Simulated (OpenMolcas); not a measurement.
# Run report: Pr⁴⁺, multiconfigurational calculation

- system: Pr⁴⁺, among 12 point charges of −1.5 e at 2.43 Å, cuboctahedron (Oh), whose field is part of the energies.
- method: state-averaged SS-CASPT2, IPEA shift 0.25, imaginary shift 0.1 hartree, closed shells 5s 5p correlated, active space 1 electron in the shell 4f, basis ANO-RCC-VDZP, DKH2 scalar Hamiltonian, spin-orbit coupling by RASSI with atomic mean-field integrals (OpenMolcas)

## Log (extracts)
```
--- CASPT2 ---
Orbital specifications:
      -----------------------

      Symmetry species                           1   2
                                                ag  au
      Frozen orbitals                           14   9
      Inactive orbitals                          1   3
      Active orbitals                            0   7
      Secondary orbitals                        21  13
      Deleted orbitals                           0   0
      Number of basis functions                 36  32
Type of calculation                        SS-CASPT2
      Fock operator                              state-specific
      IPEA shift                                 0.25
      Real shift                                 0.00
      Imaginary shift                            0.10
      The input orbitals will be transformed to quasi-canonical
Reference energy:       -9242.7863058027
      E2 (Non-variational):      -0.1658431479
      Shift correction:          -0.0001461017
      E2 (Variational):          -0.1659892496
      Total energy:           -9242.9522950523
      Residual norm:              0.0000002744
      Reference weight:           0.95445
      Contributions to the CASPT2 correlation energy
      Active & Virtual Only:         -0.0000000001
      One Inactive Excited:          -0.0213059078
      Two Inactive Excited:          -0.1445372400
Reference energy:       -9242.7863058026
      E2 (Non-variational):      -0.1657278870
      Shift correction:          -0.0001455624
      E2 (Variational):          -0.1658734494
      Total energy:           -9242.9521792520
      Residual norm:              0.0000002712
      Reference weight:           0.95452
      Contributions to the CASPT2 correlation energy
      Active & Virtual Only:         -0.0000000001
      One Inactive Excited:          -0.0211901251
      Two Inactive Excited:          -0.1445377618
::    CASPT2 Root  1     Total energy:  -9242.95229505
::    CASPT2 Root  2     Total energy:  -9242.95217925
::    CASPT2 Root  3     Total energy:  -9242.95229511
::    CASPT2 Root  4     Total energy:  -9242.95123391
::    CASPT2 Root  5     Total energy:  -9242.95123376
::    CASPT2 Root  6     Total energy:  -9242.95111389
::    CASPT2 Root  7     Total energy:  -9242.95052793
```

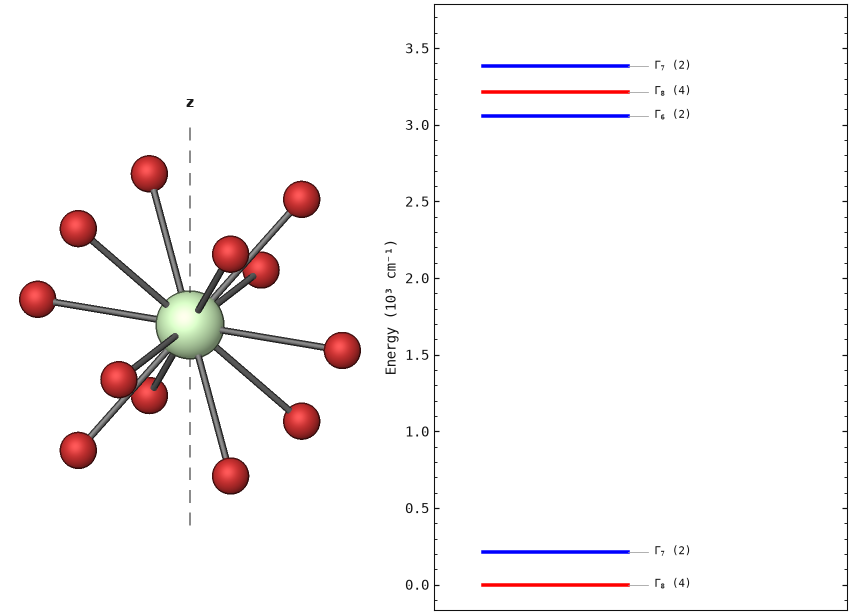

**Figure 1.** Pr⁴⁺ (4f) among 12 point charges of −1.5 e at 2.43 Å, arranged as: cuboctahedron (Oh), with its levels. Labels give the representation in O, Td, D4 or D3 as the site allows (double group for half-integer spin) where it could be assigned and, in brackets, the degeneracy; spin-free states, where drawn, share the zero of the spin-orbit levels. The ground level is Γ₈, 4-fold degenerate, 100 % from states of spin multiplicity 2, effective J = 2.50, with |mJ| = 1/2 the largest share (50 %). The next level lies at 213 cm⁻¹ (Γ₇). The lowest J multiplet spreads over 213 cm⁻¹.

## Input
```
&GATEWAY
Coord
1

Pr 0.0 0.0 0.0
Basis=ANO-RCC-VDZP
Group=XYZ
NoMove
AngMom=0.0 0.0 0.0
AMFI
XField
6 Angstrom 0
1.718269 1.718269 0.000000 -1.500000
1.718269 -1.718269 0.000000 -1.500000
0.000000 1.718269 1.718269 -1.500000
0.000000 1.718269 -1.718269 -1.500000
1.718269 0.000000 1.718269 -1.500000
1.718269 0.000000 -1.718269 -1.500000
&SEWARD
&RASSCF
FileOrb=start.orb
Symmetry=2
Spin=2
nActEl=1 0 0
Inactive=15 12
Ras2=0 7
CIRoot=7 7 1
SDav=7
CIMx=300
Iter=120 100
PrWF=0.3
OrbListing=Nothing
MaxOrb=0
>>> COPY $Project.JobIph JOB001
&RASSI
NrOfJobIphs=1 7
1 2 3 4 5 6 7
IphNames
JOB001
EJob
SpinOrbit
DIPRint=1.0
SOCoupling=1000.0
Subsets=2
Property=9
'ANGMOM' 1 'ANGMOM' 2 'ANGMOM' 3 'MLTPL  1' 1 'MLTPL  1' 2 'MLTPL  1' 3
'AMFI' 1 'AMFI' 2 'AMFI' 3
SOProperty=3
'ANGMOM' 1 'ANGMOM' 2 'ANGMOM' 3
>>> COPY JOB001 $Project.JobIph
&CASPT2
Multistate=7 1 2 3 4 5 6 7
NoMult
Frozen=14 9
IPEA=0.25
Imaginary=0.1
MaxIter=60
WThr=0.0 0.3 0.05
PrWF=0.5
NoMix
```

The file start.orb holds starting orbitals from an earlier step. A driver script formed the levels outside the program, from RASSI's spin-orbit matrix and the CASPT2 energies (for multi-state variants, the effective Hamiltonian), averaged over the components of each term or state. The log and the time are those of the CASPT2 step.

Command:
```bash
OMP_NUM_THREADS=1 MOLCAS_MEM=2252 MOLCAS_PROJECT=a pymolcas a.inp > a.log  # once for each step of the input, in one work folder
```

## Summary

- outcome: converged
- energy of the lowest spin-free term: −9242.95226 hartree
- energy of the lowest spin-orbit level: −9242.96007 hartree
- CASPT2 correlation energy: −0.1660 hartree
- largest spread among components of a term: 26.3 cm⁻¹
- lowest reference weight: 0.954
- hardware: 1 thread of Arm Neoverse V1, 24 GiB of memory available, shared host
- wall time: 1.3 s

## Notes

To bear in mind: point charges have no covalency.
